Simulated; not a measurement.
# The substitutional impurity Te_H in AlH3 (R-3c) at charge −1

One charge state (−1) of a substitutional impurity in AlH3 (R-3c), run in a cell of 64 host atoms with 1 H taken out and 1 Te put in.

Calculated with an electronic-structure code; plane-wave PAW DFT, r2SCAN; relaxation and single points of a defect supercell at fixed charge in a uniform background.

### Step 1. Starting point

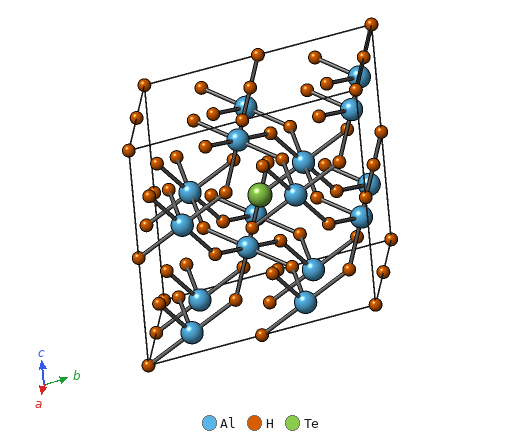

The starting structure, seen slightly off an axis (aluminium blue, hydrogen orange, tellurium green). Bonds to atoms that aren't drawn are left out. Some periodic images of atoms are drawn too.

The cell holds 64 atoms: 16 Al, 47 H and 1 Te. Cell: a = 9.364 Å, b = 9.364 Å, c = 9.364 Å, α = 56.5°, β = 56.5°, γ = 56.5°. It derives from AlH3 (space group R-3c). Nearest the centre at fractional (0.375, 0.561, 0.689): Te28 at 0.00 Å, Al25 at 1.71 Å, Al58 at 1.71 Å, H31 at 2.41 Å, H23 at 2.41 Å, H29 at 2.41 Å, H13 at 2.41 Å, H32 at 2.42 Å. The cell carries charge −1.

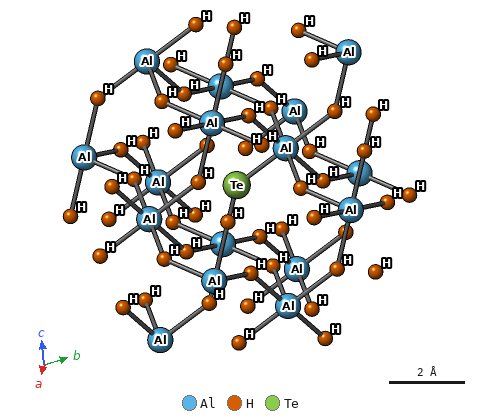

The atoms within 5 Å of the centre. Bonds to atoms that aren't drawn are left out.

Screening for the image-charge correction: ε∞ = (4.62, 4.62, 4.82), ε0 = (11.29, 11.29, 13.67), computed on the host (DFPT, PBEsol, on the r2SCAN cell), and a cell off the functional's own equilibrium shifts the ionic part.

The cell's shortest repeat is 8.9 Å.

### Step 2. Geometry, r2SCAN

Each atom starts 0.05 Å or so off its site in a random direction: a symmetric start keeps its symmetry, and would miss off-centre moves and Jahn–Teller distortions. Forces are taken at the zone centre alone. The cell holds 1 electron more than the neutral one, with a uniform background that keeps it neutral on the whole.

Contents of qm1.relax_smeared/input.yaml:

```yaml
crystal:
  lattice:
    - [4.43282735, 2.5592941, 7.84086127]
    - [-4.43282735, 2.5592941, 7.84086127]
    - [0.0, -5.11858809, 7.8408613]
  atoms:
    - { symbol: Al, position: [0.25, 0.25, 0.25] }
    - { symbol: Al, position: [0.0, 0.0, 0.0] }
    - { symbol: H, position: [0.18866411, 0.375, 0.06133589] }
    - { symbol: H, position: [0.375, 0.06133589, 0.18866411] }
    - { symbol: H, position: [0.43866411, 0.31133589, 0.125] }
    - { symbol: H, position: [0.125, 0.43866411, 0.31133589] }
    - { symbol: H, position: [0.31133589, 0.125, 0.43866411] }
    - { symbol: H, position: [0.06133589, 0.18866411, 0.375] }
    - { symbol: Al, position: [0.25, 0.25, 0.75] }
    - { symbol: Al, position: [0.0, 0.0, 0.5] }
    - { symbol: H, position: [0.18866411, 0.375, 0.56133589] }
    - { symbol: H, position: [0.375, 0.06133589, 0.68866411] }
    - { symbol: H, position: [0.43866411, 0.31133589, 0.625] }
    - { symbol: H, position: [0.125, 0.43866411, 0.81133589] }
    - { symbol: H, position: [0.31133589, 0.125, 0.93866411] }
    - { symbol: H, position: [0.06133589, 0.18866411, 0.875] }
    - { symbol: Al, position: [0.25, 0.75, 0.25] }
    - { symbol: Al, position: [0.0, 0.5, 0.0] }
    - { symbol: H, position: [0.18866411, 0.875, 0.06133589] }
    - { symbol: H, position: [0.375, 0.56133589, 0.18866411] }
    - { symbol: H, position: [0.43866411, 0.81133589, 0.125] }
    - { symbol: H, position: [0.125, 0.93866411, 0.31133589] }
    - { symbol: H, position: [0.31133589, 0.625, 0.43866411] }
    - { symbol: H, position: [0.06133589, 0.68866411, 0.375] }
    - { symbol: Al, position: [0.25, 0.75, 0.75] }
    - { symbol: Al, position: [0.0, 0.5, 0.5] }
    - { symbol: H, position: [0.18866411, 0.875, 0.56133589] }
    - { symbol: Te, position: [0.375, 0.56133589, 0.68866411] }
    - { symbol: H, position: [0.43866411, 0.81133589, 0.625] }
    - { symbol: H, position: [0.125, 0.93866411, 0.81133589] }
    - { symbol: H, position: [0.31133589, 0.625, 0.93866411] }
    - { symbol: H, position: [0.06133589, 0.68866411, 0.875] }
    - { symbol: Al, position: [0.75, 0.25, 0.25] }
    - { symbol: Al, position: [0.5, 0.0, 0.0] }
    - { symbol: H, position: [0.68866411, 0.375, 0.06133589] }
    - { symbol: H, position: [0.875, 0.06133589, 0.18866411] }
    - { symbol: H, position: [0.93866411, 0.31133589, 0.125] }
    - { symbol: H, position: [0.625, 0.43866411, 0.31133589] }
    - { symbol: H, position: [0.81133589, 0.125, 0.43866411] }
    - { symbol: H, position: [0.56133589, 0.18866411, 0.375] }
    - { symbol: Al, position: [0.75, 0.25, 0.75] }
    - { symbol: Al, position: [0.5, 0.0, 0.5] }
    - { symbol: H, position: [0.68866411, 0.375, 0.56133589] }
    - { symbol: H, position: [0.875, 0.06133589, 0.68866411] }
    - { symbol: H, position: [0.93866411, 0.31133589, 0.625] }
    - { symbol: H, position: [0.625, 0.43866411, 0.81133589] }
    - { symbol: H, position: [0.81133589, 0.125, 0.93866411] }
    - { symbol: H, position: [0.56133589, 0.18866411, 0.875] }
    - { symbol: Al, position: [0.75, 0.75, 0.25] }
    - { symbol: Al, position: [0.5, 0.5, 0.0] }
    - { symbol: H, position: [0.68866411, 0.875, 0.06133589] }
    - { symbol: H, position: [0.875, 0.56133589, 0.18866411] }
    - { symbol: H, position: [0.93866411, 0.81133589, 0.125] }
    - { symbol: H, position: [0.625, 0.93866411, 0.31133589] }
    - { symbol: H, position: [0.81133589, 0.625, 0.43866411] }
    - { symbol: H, position: [0.56133589, 0.68866411, 0.375] }
    - { symbol: Al, position: [0.75, 0.75, 0.75] }
    - { symbol: Al, position: [0.5, 0.5, 0.5] }
    - { symbol: H, position: [0.68866411, 0.875, 0.56133589] }
    - { symbol: H, position: [0.875, 0.56133589, 0.68866411] }
    - { symbol: H, position: [0.93866411, 0.81133589, 0.625] }
    - { symbol: H, position: [0.625, 0.93866411, 0.81133589] }
    - { symbol: H, position: [0.81133589, 0.625, 0.93866411] }
    - { symbol: H, position: [0.56133589, 0.68866411, 0.875] }
  host:
    repeats: [2, 2, 2]
    atoms:
      - { symbol: Al, position: [0.5, 0.5, 0.5] }
      - { symbol: Al, position: [0.0, 0.0, 0.0] }
      # ... 6 more atoms of the perfect host
total_charge: -1
basis:
  ecutwfc: 500
  xc_grid: 2
hamiltonian:
  xc: r2scan
kpoints:
  mp_grid: { grid: [1, 1, 1] }
scf:
  occupations: { method: fermi_dirac, width: 0.01 }
  max_iter: 80
output:
  forces: true
  charged_corrections:
    epsilon: [4.62, 4.62, 4.82]
    static_epsilon: [11.29, 11.29, 13.67]
    defect_position: [0.375, 0.561336, 0.688664]
relax:
  f_tol: 0.01
  max_steps: 80
  random_displacement: { amplitude: 0.05, seed: 8024 }
checkpoint:
  write: "../qm1.relax_smeared.run"
  compress: false
  write_wavefunctions: true
  write_every: 100000
```

On the command line:

```sh
$ dft run input.yaml --threads 4 --pin off --max-ram 7536MiB --backend cpu --events-out ev --progress --plain --runs-dir out
```

Numbers of over 12 decimals in the logs are rounded to 6 here.

The log of the run:

```text
[... repeated set-up lines and file paths are left out, and long positions are rounded to six places ...]
Engine: dft, aarch64-unknown-linux-gnu
Pseudopotentials: kind: paw
Pseudopotential: Al, paw, valence charge 3, recommended cutoff 500 eV (meta_gga), Al.paw
Pseudopotential: H, paw, valence charge 1, recommended cutoff 500 eV (meta_gga), H.paw
Pseudopotential: Te, paw, valence charge 16, recommended cutoff 500 eV (meta_gga), Te.paw
Functional definition: r2SCAN
  parameter k0 = 0.174
  parameter k1 = 0.065
  parameter a1 = 4.9479
  exchange = r2scan_x(k0 = k0, k1 = k1, a1 = a1)
  correlation = r2scan_c
Crystal: 64 atoms, lattice volume = 533.723 Å³
Basis set: ecut = 500 eV, 13541 PW (Γ), exchange–correlation on 144×144×144 points (8 copies of the dense FFT grid, shifted against one another)
Bands: 120, of which v1, the nominal top of the filled ones, is band 56 counted from 1 (55 counted from 0)
Symmetry: 1 space group operations
k-points: 1
Non-local potential: Al, projectors of the file, l = 0: 2, l = 1: 2, l = 2: 1
Non-local potential: H, projectors of the file, l = 0: 2, l = 1: 1
Non-local potential: Te, projectors of the file, l = 0: 2, l = 1: 2, l = 2: 2, l = 3: 2
PAW form: soft (Blöchl's): semilocal exchange-correlation on the pseudo side does not see the compensation charge
PAW frozen core: Al, regenerated for the run's functional (the file was generated under x = pbe(κ = 0.804, μ = 0.219515), c = pbe(β = 0.066725))
PAW frozen core: Te, regenerated for the run's functional (the file was generated under x = pbe(κ = 0.804, μ = 0.219515), c = pbe(β = 0.066725))
PAW one-centre angular grid: Al, 302 points (default); XC on 160 Gauss nodes
PAW one-centre angular grid: H, 302 points (default); XC on 160 Gauss nodes
PAW one-centre angular grid: Te, 590 points (default); XC on 160 Gauss nodes
Initial density: superposition of atomic densities (neutral atoms scaled as one to the charged cell's electrons: chi_scale 0, normalization atom), corrected by the library's trained network
Initial wavefunctions: pseudopotential atomic-orbital guess
Functional: x = r2scan, c = r2scan; τ floored in thin density (d = 2e-4 eV/Å³)
SCF iter   1: F=—  HF=-16367.871380 eV  |F-HF|=—  |Δ(HF+E_count)|=         —  Δρ=8.44e-3  dr2=5.22e-1  dr2_τ=3.94e-1  ethr=1.77e-3  ⟨swp⟩=6.0  Hψ=588  notcnv=0  defer=51
preconditioner: auto → Resta (q_TF=auto, 2.103 Å⁻¹)  ε∞=2.8  [insulator: Δε(μ)=1.356 eV  Ē_g=12.231 eV  σ=0.010 eV  W_gap=1.00  n_scr=70 (ndim 8)  ℏωp=16.2 eV  f_vac=0.000  D(μ)=0.00/eV (n_scr^D=0)  ε∞_Penn≈2.8]
SCF iter   2: F=—  HF=-16368.143750 eV  |F-HF|=—  |Δ(HF+E_count)|=   2.72e-1  Δρ=5.04e-3  dr2=1.44e-1  dr2_τ=1.79e-3  ethr=4.66e-4  ⟨swp⟩=2.0  Hψ=202  notcnv=0  defer=56
SCF iter   3: F=—  HF=-16368.126930 eV  |F-HF|=—  |Δ(HF+E_count)|=   1.68e-2  Δρ=1.66e-3  dr2=1.66e-2  dr2_τ=3.15e-4  ethr=1.29e-4  ⟨swp⟩=2.0  Hψ=123  notcnv=0  defer=56
SCF iter   4: F=—  HF=-16368.126347 eV  |F-HF|=—  |Δ(HF+E_count)|=   5.83e-4  Δρ=3.43e-4  dr2=5.53e-4  dr2_τ=1.73e-5  ethr=1.48e-5  ⟨swp⟩=3.0  Hψ=132  notcnv=0  defer=56
SCF iter   5: F=—  HF=-16368.126540 eV  |F-HF|=—  |Δ(HF+E_count)|=   1.93e-4  Δρ=7.62e-5  dr2=4.57e-5  dr2_τ=1.40e-6  ethr=4.93e-7  ⟨swp⟩=2.0  Hψ=176  notcnv=0  defer=56
SCF iter   6: F=—  HF=-16368.126541 eV  |F-HF|=—  |Δ(HF+E_count)|=   1.63e-6  Δρ=2.09e-5  dr2=2.81e-6  dr2_τ=1.58e-7  ethr=4.08e-8  ⟨swp⟩=2.0  Hψ=120  notcnv=0  defer=56
SCF iter   7: F=-16368.126542 eV  HF=-16368.126541 eV  |F-HF|=6.06e-8  |Δ(HF+E_count)|=   3.75e-8  Δρ=4.56e-6  dr2=9.55e-8  dr2_τ=5.53e-9  ethr=2.23e-9  ⟨swp⟩=5.0  Hψ=290  notcnv=0
SCF 1 converged in 7 iterations: F = -16368.126542 eV  dr2 = 9.55e-8
  greatest PAW one-centre occupation: 1.005 electrons in one spin orbital (limit 2), on the Te atom at site 27 (counted from 0), in its partial waves of l = 2
relax step   1: F+E_penalty+E_count = -16368.12654153 eV  Δ(F+E_penalty+E_count) = +0.000e0 eV  max|allowed force component| = 2.961e1 eV/Å  Δτ_max = 0.0000 Å  (7 SCF iters, dr2 threshold 2.50e-6 eV, accepted)
[... the SCF cycles and remarks between the steps are left out from here to the last step ...]
relax step   2: F+E_penalty+E_count = -16379.22978522 eV  Δ(F+E_penalty+E_count) = -1.110e1 eV  max|allowed force component| = 9.808e0 eV/Å  Δτ_max = 0.1950 Å  (5 SCF iters, dr2 threshold 1.00e-4 eV, accepted)
relax step   3: F+E_penalty+E_count = -16383.13592830 eV  Δ(F+E_penalty+E_count) = -3.906e0 eV  max|allowed force component| = 4.074e0 eV/Å  Δτ_max = 0.1948 Å  (6 SCF iters, dr2 threshold 1.00e-4 eV, accepted)
relax step   4: F+E_penalty+E_count = -16385.35673563 eV  Δ(F+E_penalty+E_count) = -2.221e0 eV  max|allowed force component| = 1.535e0 eV/Å  Δτ_max = 0.1937 Å  (6 SCF iters, dr2 threshold 1.00e-4 eV, accepted)
relax step   5: F+E_penalty+E_count = -16386.18493915 eV  Δ(F+E_penalty+E_count) = -8.282e-1 eV  max|allowed force component| = 2.560e-1 eV/Å  Δτ_max = 0.1928 Å  (6 SCF iters, dr2 threshold 1.00e-4 eV, accepted)
relax step   6: F+E_penalty+E_count = -16386.27320702 eV  Δ(F+E_penalty+E_count) = -8.827e-2 eV  max|allowed force component| = 1.836e-1 eV/Å  Δτ_max = 0.0811 Å  (5 SCF iters, dr2 threshold 4.10e-6 eV, accepted)
relax step   7: F+E_penalty+E_count = -16386.01429920 eV  Δ(F+E_penalty+E_count) = +2.589e-1 eV  max|allowed force component| = 5.780e-1 eV/Å  Δτ_max = 0.2000 Å  (6 SCF iters, dr2 threshold 2.11e-6 eV, rejected (line search))
relax step   8: F+E_penalty+E_count = -16386.31046908 eV  Δ(F+E_penalty+E_count) = -3.726e-2 eV  max|allowed force component| = 1.825e-1 eV/Å  Δτ_max = 0.0743 Å  (7 SCF iters, accepted)
relax step   9: F+E_penalty+E_count = -16386.27871557 eV  Δ(F+E_penalty+E_count) = +3.175e-2 eV  max|allowed force component| = 1.933e-1 eV/Å  Δτ_max = 0.0901 Å  (5 SCF iters, dr2 threshold 1.71e-5 eV, rejected (line search))
relax step  10: F+E_penalty+E_count = -16386.32454505 eV  Δ(F+E_penalty+E_count) = -1.408e-2 eV  max|allowed force component| = 1.320e-1 eV/Å  Δτ_max = 0.0451 Å  (7 SCF iters, accepted)
relax step  11: F+E_penalty+E_count = -16386.32401343 eV  Δ(F+E_penalty+E_count) = +5.316e-4 eV  max|allowed force component| = 7.675e-2 eV/Å  Δτ_max = 0.0306 Å  (4 SCF iters, dr2 threshold 9.12e-6 eV, rejected (line search))
relax step  12: F+E_penalty+E_count = -16386.32620811 eV  Δ(F+E_penalty+E_count) = -1.663e-3 eV  max|allowed force component| = 4.856e-2 eV/Å  Δτ_max = 0.0153 Å  (5 SCF iters, accepted)
relax step  13: F+E_penalty+E_count = -16386.32677552 eV  Δ(F+E_penalty+E_count) = -5.674e-4 eV  max|allowed force component| = 3.548e-2 eV/Å  Δτ_max = 0.0112 Å  (5 SCF iters, dr2 threshold 3.19e-7 eV, accepted)
relax step  14: F+E_penalty+E_count = -16386.32703294 eV  Δ(F+E_penalty+E_count) = -2.574e-4 eV  max|allowed force component| = 1.108e-2 eV/Å  Δτ_max = 0.0043 Å  (4 SCF iters, dr2 threshold 1.70e-7 eV, accepted)
SCF iter   1: F=—  HF=-16386.327040 eV  |F-HF|=—  |Δ(HF+E_count)|=         —  Δρ=2.84e-4  dr2=3.02e-4  dr2_τ=2.72e-5  ethr=2.95e-6  ⟨swp⟩=4.0  Hψ=255  notcnv=0  defer=55
SCF iter   2: F=—  HF=-16386.327016 eV  |F-HF|=—  |Δ(HF+E_count)|=   2.46e-5  Δρ=1.56e-4  dr2=8.69e-5  dr2_τ=1.04e-6  ethr=2.70e-7  ⟨swp⟩=1.0  Hψ=138  notcnv=0  defer=55
SCF iter   3: F=—  HF=-16386.327120 eV  |F-HF|=—  |Δ(HF+E_count)|=   1.04e-4  Δρ=1.23e-5  dr2=1.63e-6  dr2_τ=5.53e-8  ethr=7.76e-8  ⟨swp⟩=2.0  Hψ=116  notcnv=0  defer=55
SCF iter   4: F=-16386.327120 eV  HF=-16386.327120 eV  |F-HF|=6.50e-8  |Δ(HF+E_count)|=   9.45e-8  Δρ=4.12e-6  dr2=7.46e-8  dr2_τ=1.96e-9  ethr=8.93e-11  ⟨swp⟩=3.0  Hψ=352  notcnv=0
SCF 15 converged in 4 iterations: F = -16386.327120 eV  dr2 = 7.46e-8
relax step  15: F+E_penalty+E_count = -16386.32711990 eV  Δ(F+E_penalty+E_count) = -8.697e-5 eV  max|allowed force component| = 3.097e-3 eV/Å  Δτ_max = 0.0041 Å  (4 SCF iters, accepted)
NSCF: frozen V_eff on 1 k-points
the band table was solved once a step of the walk had ended and its energy, with any forces and stress, was formed, with the checks that follow a solve (737 applications of the Hamiltonian). They found nothing against the state; [...]
iter 1 solved again at ethr=6.65e-11 eV; its pass at ethr=3.10e-3 eV (dr2=7.45e-8 eV) is discarded
SCF iter   1: F=—  HF=-16386.327120 eV  |F-HF|=—  |Δ(HF+E_count)|=         —  Δρ=4.12e-6  dr2=7.46e-8  dr2_τ=1.96e-9  ethr=6.65e-11  ⟨swp⟩=1.0  Hψ=333  notcnv=0
SCF iter   2: F=-16386.327120 eV  HF=-16386.327120 eV  |F-HF|=2.40e-8  |Δ(HF+E_count)|=   5.78e-8  Δρ=2.41e-6  dr2=2.46e-8  dr2_τ=6.39e-10  ethr=6.65e-11  ⟨swp⟩=3.0  Hψ=236  notcnv=0
SCF 16 converged in 2 iterations: F = -16386.327120 eV  dr2 = 2.46e-8
NSCF: frozen V_eff on 1 k-points
the band table was solved once a step of the walk had ended and its energy, with any forces and stress, was formed, with the checks that follow a solve (480 applications of the Hamiltonian). They found nothing against the state; [...]
SCF converged after 2 iterations
Free energy (F): -16386.327120 eV
Harris-Foulkes:  -16386.327120 eV  (|F-HF|=2.40e-8)
Internal energy: -16386.327120 eV  (E = F + TS)
E sigma→0 (E₀):  -16386.327120 eV
Fermi energy:    4.155003 eV
--- Per-component energies (eV) ---
  E_band       = -490.866322
  E_kinetic    = 1270.646189
  E_local      = -2870.186400  (includes V_loc(G=0)·N_el)
  E_nonlocal   = -90.985513
  E_hartree    = 1436.078163
  E_xc         = -1161.943199
  E_vxc        = -1245.698381  (∫ρ·V_xc dr)
  E_paw        = -12282.652315  (= ΣΔE_a)
  E_vpaw       = -480.485242  (= ΣTr[D̂ρ^β])
  E_aug_tail   = -0.022681  (compensation charges beyond the density's cutoff)
  E_vtau       = 53.710632  (kinetic-family band-sum trace: ∫τ·v_τ [+ j·A + Jᵃ·Aᵃ] dr)
  E_ewald      = -2686.584489
  E_core_change = -0.676873  (= ΣΔE_core)
  E_smearing   = -0.000000  (= −TS)
  E_closure    = 0.000000  (closes the sum)
  E_deformation_potential = -11.051452  (in the stress; not in F)
  Σ components = -16386.327120   (vs F -16386.327120, Δ=0.00e0)
--- Forces (eV/Å), atoms counted from 1 ---
  atom   1  Al    -0.00142017    -0.00051486     0.00005446
  atom   2  Al     0.00029009     0.00121015    -0.00069465
  [... 10 atoms left out ...]
  atom  13  H      0.00010300    -0.00054538    -0.00063089
  [... 9 atoms left out ...]
  atom  23  H     -0.00071703    -0.00020205    -0.00086519
  [... 1 atom left out ...]
  atom  25  Al    -0.00279717     0.00064682     0.00072578
  [... 1 atom left out ...]
  atom  27  H     -0.00017956    -0.00032111     0.00065768
  atom  28  Te    -0.00002881    -0.00151327    -0.00160826
  atom  29  H      0.00057467     0.00073048     0.00103459
  [... 1 atom left out ...]
  atom  31  H      0.00034101    -0.00022555     0.00049437
  atom  32  H     -0.00005589     0.00096292    -0.00106300
  [... 10 atoms left out ...]
  atom  43  H     -0.00066235     0.00050653     0.00047658
  [... 14 atoms left out ...]
  atom  58  Al     0.00153381     0.00245359    -0.00082692
  [... 6 atoms left out ...]
  max |Σ_I F_I| component: 1.57e-4 eV/Å
--- Charged-cell corrections in eV (Makov–Payne, q = -1.000 e, ε = [11.290, 11.290, 13.670]) ---
  F (periodic)     = -16386.327120  (uncorrected; the corrections below are reported, never added to it)
  E_corr1          = +0.213037  (monopole, q²α_M/2ε̄L, of the cell on which ε is isotropic)
  F Makov-Payne    = -16386.114082  (F + E_corr1; no measured alignment; for a localised charge, not one spread in a band: unchecked)
  no potential alignment in this run, which stands beside a crystal: run the host's input off dft write-host-input, and read the two finished runs by dft place-levels (neither reads a slab, a wire or a sheet, whose cell leaves a vacuum)
--- Band table (eV) ---
  k-point 0: bands = ["-33.1335", "-33.1227", "-33.1136", "-33.0468", [... 112 left out ...] "13.7189", "13.7696", "13.9083", "14.2010"]
--- Relaxed structure (15 steps of the walk, 12 accepted, 0 SCFs on fresh bases) ---
  F+E_penalty+E_count = -16386.32711990 eV   max|allowed force component| = 3.097e-3 eV/Å
  atoms:
    - { symbol: Al, position: [0.245008, 0.251925, 0.256674] }
    - { symbol: Al, position: [-0.012191, 0.007970, 0.011265] }
    [... 10 atoms left out ...]
    - { symbol: H, position: [0.449259, 0.290603, 0.583257] }
    [... 9 atoms left out ...]
    - { symbol: H, position: [0.320555, 0.619628, 0.427003] }
    [... 1 atom left out ...]
    - { symbol: Al, position: [0.216162, 0.796000, 0.765307] }
    [... 1 atom left out ...]
    - { symbol: H, position: [0.181762, 0.885362, 0.566700] }
    - { symbol: Te, position: [0.375398, 0.483514, 0.766748] }
    - { symbol: H, position: [0.430530, 0.823140, 0.630488] }
    [... 1 atom left out ...]
    - { symbol: H, position: [0.301922, 0.666813, 0.959529] }
    - { symbol: H, position: [0.016810, 0.730868, 0.901730] }
    [... 10 atoms left out ...]
    - { symbol: H, position: [0.734068, 0.348362, 0.519707] }
    [... 14 atoms left out ...]
    - { symbol: Al, position: [0.534767, 0.484739, 0.454296] }
    [... 6 atoms left out ...]
```

The job ended after 52 s (4 threads of Arm Neoverse V2, shared host; peak memory 0.95 GiB; 3.3 min of CPU time).

(Part 1 of 2 ends here.)

[Logs are printed without paths, hosts, clocks, repeated set-up lines and the standing remarks that a program may print on its own settings, such as how far it seeks lower states.]

[Hosts, paths, dates, database ids (printed as entryN), source tags and the programs' standing remarks are cut or masked in the printed files.]

[A defect's name tells the site on which it was built; relaxed atoms can leave that site.]

[For some hosts the program warned that the k-mesh of the response run may be too coarse for force constants and the static dielectric constant; such warnings are not shown here.]
